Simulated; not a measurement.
# Structure of Mg₁₀Ir₁₉B₁₆

Mg₁₀Ir₁₉B₁₆ in the cubic space group I4̄3m; a = 10.542 Å. The picture shows the structure after relaxing cell and atoms with PBEsol.

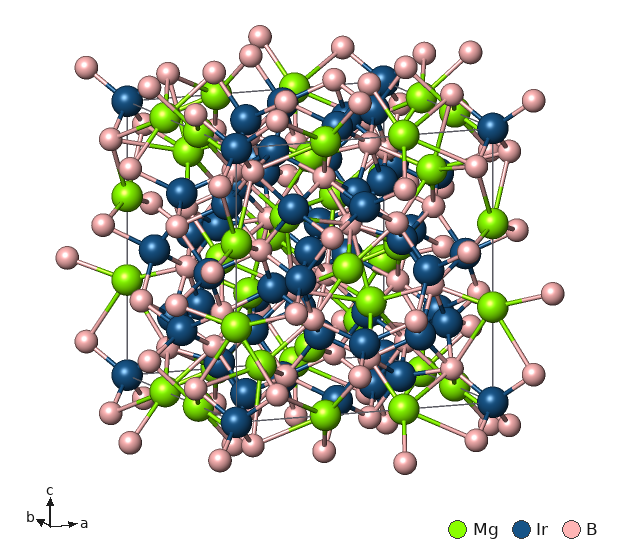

Thin lines mark the conventional cell. Atoms beyond the cell are drawn where they complete the neighbours of those inside.

Of the 20 Mg atoms in the cell, 12 have four B neighbours, two at 2.53 Å and two at 2.99 Å. The other 8 have six B neighbours, three at 2.66 Å and three at 3.05 Å, at the corners of a distorted trigonal prism. Of the 38 Ir atoms in the cell, 36 have four B neighbours, 2.09–2.16 Å away. The other 2 have four B neighbours, 2.04 Å away, at the corners of a regular tetrahedron. Taken together, the bonds run through the whole crystal in three dimensions.

With 2 formula units in a cell of 1171.6 Å³ the density is 11.53 g/cm³. The run says nothing on whether this crystal structure is the stable one.

Run time: 5.6 min on 4 threads of Arm Neoverse V2, shared host (cell relaxation, PBEsol, Mg10B16Ir19, 45 atoms, k-mesh 5×5×5, cutoff 420 eV).
